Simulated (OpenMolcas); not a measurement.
**Fe³⁺: multiconfigurational calculation**

- system: Fe³⁺, among 4 point charges of −2 e at 1.99 Å, square (D4h), whose field is part of the energies.
- method: state-averaged SS-CASPT2, IPEA shift 0.25, imaginary shift 0.1 hartree, closed shells 3s 3p correlated, active space 5 electrons in the shell 3d, basis ANO-RCC-VDZP, DKH2 scalar Hamiltonian, spin-orbit coupling by RASSI with atomic mean-field integrals (OpenMolcas)

Key numbers:

- outcome: converged
- energy of the lowest spin-free term: −1276.13370 hartree
- energy of the lowest spin-orbit level: −1276.13385 hartree
- CASPT2 correlation energy: −0.2643 hartree
- largest spread among components of a term: 0.0 cm⁻¹
- lowest reference weight: 0.950
- hardware: 1 thread of Arm Neoverse V2, 24 GiB of memory available, shared host
- wall time: 5.5 s

Remarks:

To bear in mind: point charges lack covalency, field too small at true ligand charges; small active space favours high spin, ground spin may be wrong.

The input:
```
&GATEWAY
Coord
1

Fe 0.0 0.0 0.0
Basis=ANO-RCC-VDZP
Group=XYZ
NoMove
AngMom=0.0 0.0 0.0
AMFI
XField
2 Angstrom 0
1.990000 0.000000 0.000000 -2.000000
0.000000 1.990000 0.000000 -2.000000
&SEWARD
&RASSCF
FileOrb=start.orb
Symmetry=1
Spin=6
nActEl=5 0 0
Inactive=3 6
Ras2=5 0
CIRoot=1 1 1
SDav=1
CIMx=300
Iter=120 100
PrWF=0.3
OrbListing=Nothing
MaxOrb=0
>>> COPY $Project.JobIph JOB001
&RASSCF
FileOrb=start.orb
Symmetry=1
Spin=4
nActEl=5 0 0
Inactive=3 6
Ras2=5 0
CIRoot=24 24 1
SDav=24
CIMx=300
Iter=120 100
PrWF=0.3
OrbListing=Nothing
MaxOrb=0
>>> COPY $Project.JobIph JOB002
&RASSCF
FileOrb=start.orb
Symmetry=1
Spin=2
nActEl=5 0 0
Inactive=3 6
Ras2=5 0
CIRoot=75 75 1
SDav=75
CIMx=300
Iter=120 100
PrWF=0.3
OrbListing=Nothing
MaxOrb=0
>>> COPY $Project.JobIph JOB003
&RASSI
NrOfJobIphs=3 1 24 75
1
1 2 3 4 5 6 7 8 9 10 11 12 13 14 15 16 17 18 19 20 21 22 23 24
1 2 3 4 5 6 7 8 9 10 11 12 13 14 15 16 17 18 19 20 21 22 23 24 25 26 27
28 29 30 31 32 33 34 35 36 37 38 39 40 41 42 43 44 45 46 47 48 49 50 51
52 53 54 55 56 57 58 59 60 61 62 63 64 65 66 67 68 69 70 71 72 73 74 75
IphNames
JOB001
JOB002
JOB003
EJob
SpinOrbit
DIPRint=1.0
SOCoupling=1000.0
Subsets=2
Property=9
'ANGMOM' 1 'ANGMOM' 2 'ANGMOM' 3 'MLTPL  1' 1 'MLTPL  1' 2 'MLTPL  1' 3
'AMFI' 1 'AMFI' 2 'AMFI' 3
SOProperty=3
'ANGMOM' 1 'ANGMOM' 2 'ANGMOM' 3
>>> COPY JOB001 $Project.JobIph
&CASPT2
Multistate=1 1
Frozen=2 3
IPEA=0.25
Imaginary=0.1
MaxIter=60
WThr=0.0 0.3 0.05
PrWF=0.5
NoMix
>>> COPY JOB002 $Project.JobIph
&CASPT2
Multistate=24 1 2 3 4 5 6 7 8 9 10 11 12 13 14 15 16 17 18 19 20 21 22
23 24
NoMult
Frozen=2 3
IPEA=0.25
Imaginary=0.1
MaxIter=60
WThr=0.0 0.3 0.05
PrWF=0.5
NoMix
>>> COPY JOB003 $Project.JobIph
&CASPT2
Multistate=75 1 2 3 4 5 6 7 8 9 10 11 12 13 14 15 16 17 18 19 20 21 22
23 24 25 26 27 28 29 30 31 32 33 34 35 36 37 38 39 40 41 42 43 44 45 46
47 48 49 50 51 52 53 54 55 56 57 58 59 60 61 62 63 64 65 66 67 68 69 70
71 72 73 74 75
NoMult
Frozen=2 3
IPEA=0.25
Imaginary=0.1
MaxIter=60
WThr=0.0 0.3 0.05
PrWF=0.5
NoMix
```

The file start.orb holds starting orbitals from an earlier step. A driver script formed the levels outside the program, from RASSI's spin-orbit matrix and the CASPT2 energies (for multi-state variants, the effective Hamiltonian), averaged over the components of each term or state. The log and the time are those of the CASPT2 step.

Run as:
```bash
OMP_NUM_THREADS=1 MOLCAS_MEM=1689 MOLCAS_PROJECT=a pymolcas a.inp > a.log  # once for each step of the input, in one work folder
```

Log (extracts):
```
--- CASPT2 ---
Orbital specifications:
      -----------------------

      Symmetry species                           1   2
                                                ag  au
      Frozen orbitals                            2   3
      Inactive orbitals                          1   3
      Active orbitals                            5   0
      Secondary orbitals                         7  13
      Deleted orbitals                           0   0
      Number of basis functions                 15  19
Type of calculation                        SS-CASPT2
      Fock operator                              state-specific
      IPEA shift                                 0.25
      Real shift                                 0.00
      Imaginary shift                            0.10
      The input orbitals will be transformed to quasi-canonical
Reference energy:       -1275.8693838026
      E2 (Non-variational):      -0.2642371146
      Shift correction:          -0.0000789637
      E2 (Variational):          -0.2643160783
      Total energy:           -1276.1336998808
      Residual norm:              0.0000002596
      Reference weight:           0.96078
      Contributions to the CASPT2 correlation energy
      Active & Virtual Only:         -0.0522717861
      One Inactive Excited:          -0.1359573216
      Two Inactive Excited:          -0.0760080069
::    CASPT2 Root  1     Total energy:  -1276.13369988
--- CASPT2 ---
Orbital specifications:
      -----------------------

      Symmetry species                           1   2
                                                ag  au
      Frozen orbitals                            2   3
      Inactive orbitals                          1   3
      Active orbitals                            5   0
      Secondary orbitals                         7  13
      Deleted orbitals                           0   0
      Number of basis functions                 15  19
Type of calculation                        SS-CASPT2
      Fock operator                              state-specific
      IPEA shift                                 0.25
      Real shift                                 0.00
      Imaginary shift                            0.10
      The input orbitals will be transformed to quasi-canonical
Reference energy:       -1275.7179732252
      E2 (Non-variational):      -0.2806576309
      Shift correction:          -0.0001003809
      E2 (Variational):          -0.2807580118
      Total energy:           -1275.9987312370
      Residual norm:              0.0000003983
      Reference weight:           0.95631
      Contributions to the CASPT2 correlation energy
      Active & Virtual Only:         -0.0599979966
      One Inactive Excited:          -0.1432479705
      Two Inactive Excited:          -0.0774116638
Reference energy:       -1275.7154814192
      E2 (Non-variational):      -0.2781123661
      Shift correction:          -0.0001006343
      E2 (Variational):          -0.2782130004
      Total energy:           -1275.9936944196
      Residual norm:              0.0000006481
      Reference weight:           0.95718
      Contributions to the CASPT2 correlation energy
      Active & Virtual Only:         -0.0584070679
      One Inactive Excited:          -0.1424104949
      Two Inactive Excited:          -0.0772948033
::    CASPT2 Root  1     Total energy:  -1275.99873124
::    CASPT2 Root  2     Total energy:  -1275.99369442
::    CASPT2 Root  3     Total energy:  -1275.99369442
::    CASPT2 Root  4     Total energy:  -1275.99013499
::    CASPT2 Root  5     Total energy:  -1275.98378839
::    CASPT2 Root  6     Total energy:  -1275.98378839
::    CASPT2 Root  7     Total energy:  -1275.97821098
::    CASPT2 Root  8     Total energy:  -1275.97904937
::    CASPT2 Root  9     Total energy:  -1275.97271337
::    CASPT2 Root 10     Total energy:  -1275.98000437
::    CASPT2 Root 11     Total energy:  -1275.98000437
::    CASPT2 Root 12     Total energy:  -1275.96203594
::    CASPT2 Root 13     Total energy:  -1275.95951875
::    CASPT2 Root 14     Total energy:  -1275.94699103
::    CASPT2 Root 15     Total energy:  -1275.94117590
::    CASPT2 Root 16     Total energy:  -1275.92927417
::    CASPT2 Root 17     Total energy:  -1275.92927418
::    CASPT2 Root 18     Total energy:  -1275.87712132
::    CASPT2 Root 19     Total energy:  -1275.86344605
::    CASPT2 Root 20     Total energy:  -1275.86344606
::    CASPT2 Root 21     Total energy:  -1275.84899703
::    CASPT2 Root 22     Total energy:  -1275.84702061
::    CASPT2 Root 23     Total energy:  -1275.84702059
::    CASPT2 Root 24     Total energy:  -1275.83099523
--- CASPT2 ---
Orbital specifications:
      -----------------------

      Symmetry species                           1   2
                                                ag  au
      Frozen orbitals                            2   3
      Inactive orbitals                          1   3
      Active orbitals                            5   0
      Secondary orbitals                         7  13
      Deleted orbitals                           0   0
      Number of basis functions                 15  19
Type of calculation                        SS-CASPT2
      Fock operator                              state-specific
      IPEA shift                                 0.25
      Real shift                                 0.00
      Imaginary shift                            0.10
      The input orbitals will be transformed to quasi-canonical
Reference energy:       -1275.6401018108
      E2 (Non-variational):      -0.2776042849
      Shift correction:          -0.0000955922
      E2 (Variational):          -0.2776998771
      Total energy:           -1275.9178016879
      Residual norm:              0.0000001871
      Reference weight:           0.95734
      Contributions to the CASPT2 correlation energy
      Active & Virtual Only:         -0.0556800731
      One Inactive Excited:          -0.1517515552
      Two Inactive Excited:          -0.0701726567
Reference energy:       -1275.6400750241
      E2 (Non-variational):      -0.2783332282
      Shift correction:          -0.0001015911
      E2 (Variational):          -0.2784348192
      Total energy:           -1275.9185098433
      Residual norm:              0.0000002873
      Reference weight:           0.95699
      Contributions to the CASPT2 correlation energy
      Active & Virtual Only:         -0.0560918419
      One Inactive Excited:          -0.1517364597
      Two Inactive Excited:          -0.0705049266
::    CASPT2 Root  1     Total energy:  -1275.91780169
::    CASPT2 Root  2     Total energy:  -1275.91850984
::    CASPT2 Root  3     Total energy:  -1275.91850984
::    CASPT2 Root  4     Total energy:  -1275.91957065
::    CASPT2 Root  5     Total energy:  -1275.91762016
::    CASPT2 Root  6     Total energy:  -1275.91438573
::    CASPT2 Root  7     Total energy:  -1275.91438573
::    CASPT2 Root  8     Total energy:  -1275.91278921
::    CASPT2 Root  9     Total energy:  -1275.91312026
::    CASPT2 Root 10     Total energy:  -1275.91003287
::    CASPT2 Root 11     Total energy:  -1275.91003287
::    CASPT2 Root 12     Total energy:  -1275.90783488
::    CASPT2 Root 13     Total energy:  -1275.90715279
::    CASPT2 Root 14     Total energy:  -1275.90898733
::    CASPT2 Root 15     Total energy:  -1275.90715971
::    CASPT2 Root 16     Total energy:  -1275.90715970
::    CASPT2 Root 17     Total energy:  -1275.90250462
::    CASPT2 Root 18     Total energy:  -1275.90287480
::    CASPT2 Root 19     Total energy:  -1275.89935613
::    CASPT2 Root 20     Total energy:  -1275.89935614
::    CASPT2 Root 21     Total energy:  -1275.89947873
::    CASPT2 Root 22     Total energy:  -1275.89605769
::    CASPT2 Root 23     Total energy:  -1275.89605769
::    CASPT2 Root 24     Total energy:  -1275.88964394
::    CASPT2 Root 25     Total energy:  -1275.88613041
::    CASPT2 Root 26     Total energy:  -1275.88664878
::    CASPT2 Root 27     Total energy:  -1275.88845042
::    CASPT2 Root 28     Total energy:  -1275.88513554
::    CASPT2 Root 29     Total energy:  -1275.88513554
::    CASPT2 Root 30     Total energy:  -1275.87829157
```

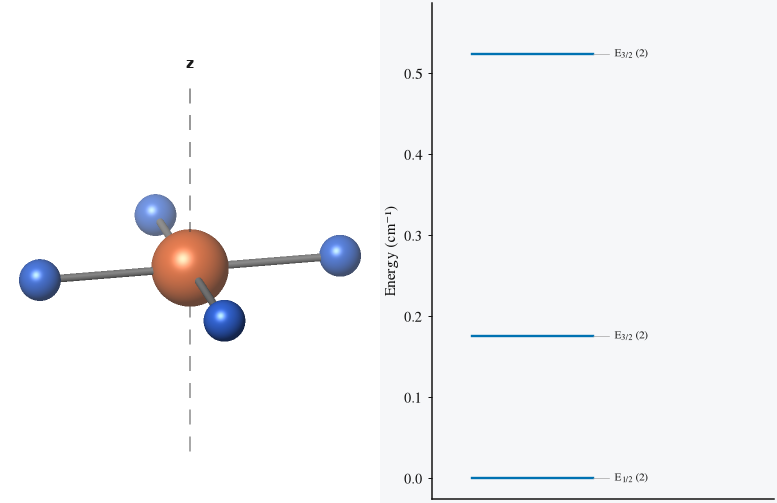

**Figure 1.** Fe³⁺ (3d⁵) among 4 point charges of −2 e at 1.99 Å, arranged as: square (D4h), with its levels. Labels give the representation in O, Td, D4 or D3 as the site allows (double group for half-integer spin) where it could be assigned and, in brackets, the degeneracy; spin-free states, where drawn, share the zero of the spin-orbit levels. The ground level is E₁/₂, a Kramers doublet, 100 % from states of spin multiplicity 6. Its principal g values are 2.00, 6.01 and 6.01, easy-plane. The next level lies at 0.18 cm⁻¹ (E₃/₂).
